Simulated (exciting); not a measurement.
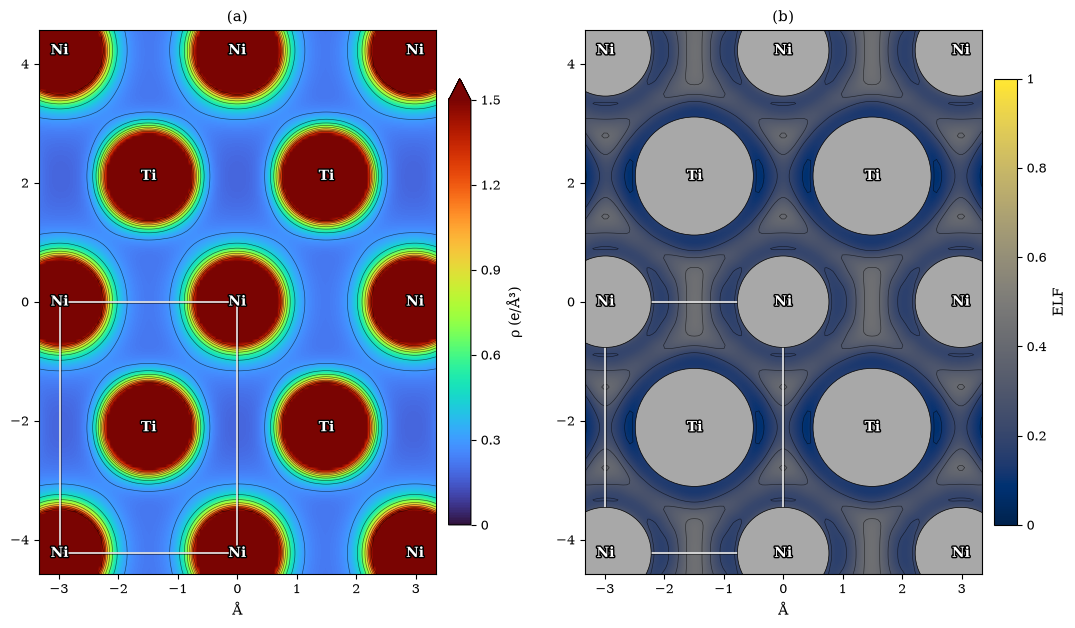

Figure. TiNi. (a) total electron density; (b) electron localisation function on the (101̄) plane of the conventional cell. Grey discs cover the atomic cores in the ELF map.

Space group Pm-3m; a structure from a database of computed crystals, not necessarily the ambient phase; spin-polarised.

Computed with Kohn-Sham DFT of a periodic cell, PBEsol, all-electron LAPW+lo, shipped species files (exciting sodium).

The calculation treats all electrons.

> Interpret the plot.

- The plane passes through Ni and Ti nuclei.
- Ti–Ni (2.59 Å): the density is about 0.28 e/Å³ at the midpoint; the ELF is about 0.25 at the midpoint; no localised pair shows between them.
- Between the atoms the lowest density in this plane is 0.18 e/Å³.

Timing: the PBEsol single point behind this (2 atoms in its input) took 4.1 min of wall time on one thread of Arm Neoverse V1. Command: `OMP_NUM_THREADS=1 exciting_smp`. The host was shared with other jobs.
